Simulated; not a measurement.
# RuSe₂: crystal structure

RuSe₂ in the cubic space group Pa3̄, a = 5.951 Å. Cell and atoms were relaxed with r²SCAN with rVV10 dispersion.

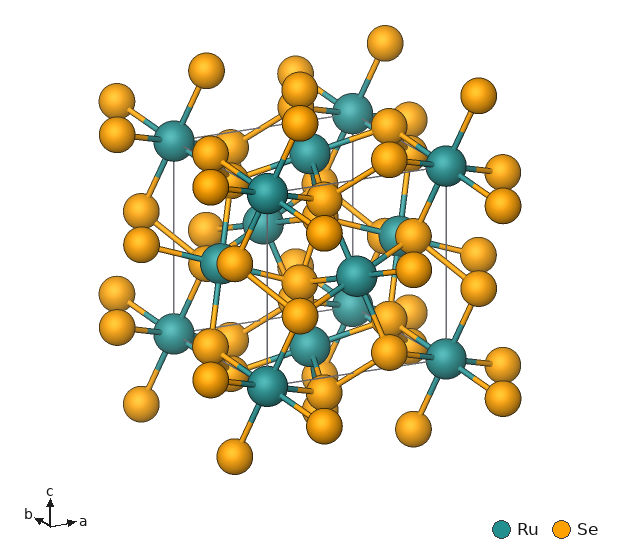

The frame is the conventional cell. Atoms beyond the cell are drawn where they complete the neighbours of those inside.

**By how many Se atoms is Ru surrounded, and in which shape?** Six Se, at the corners of an octahedron, 2.48 Å away.

**And seen from Se: to which atoms is it bound?** To three Ru and one Se.

Run time: 94 s on 4 threads of Arm Neoverse V1, shared host (cell relaxation, r2SCAN+rVV10, RuSe2, 12 atoms, k-mesh 6×6×6, cutoff 500 eV).
